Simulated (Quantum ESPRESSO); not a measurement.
# Electron bands of WSe₂

WSe₂ (space group P6₃/mmc, No. 194), a = 3.290 Å and c = 12.970 Å. These bands were calculated in Quantum ESPRESSO with the PBE functional (a plane-wave cutoff of 1415 eV). Dots are the computed points. Zero is the top of the valence band.

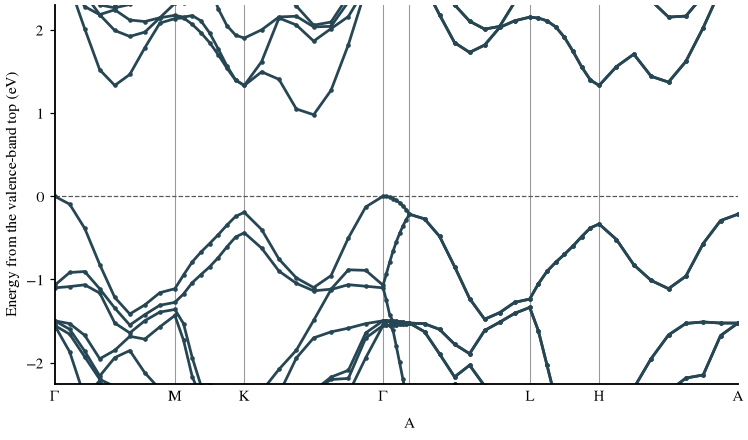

## Exercises

1. Where on the path is the highest filled state?
2. Where is the bottom of the conduction band?
3. Is the gap on this path direct, and how large is it?

## Answers

1. At Γ.
2. Between K and Γ (about 50 % of the way from K).
3. Indirect, 0.98 eV; the smallest vertical gap is 1.52 eV.

PBE as a rule gives too small a gap, so the measured one is probably larger. The run leaves out spin–orbit coupling, which for W splits and shifts bands noticeably.

Measured cost of this study's runs, whether or not they are used above (Quantum ESPRESSO's pw.x, PBE, WSe2, 6 atoms, cutoff 104 Ry), all on 8 MPI ranks of Arm Neoverse V1, shared host:

| run | k-mesh | wall time |
| --- | --- | --- |
| SCF | 6×6×2 | 62 s |
| bands at fixed density | – | 74 s |

Each time is that of one step. Some steps read the files of earlier runs, which need not all be listed here.

[This study's Quantum ESPRESSO runs used version 7.5.]
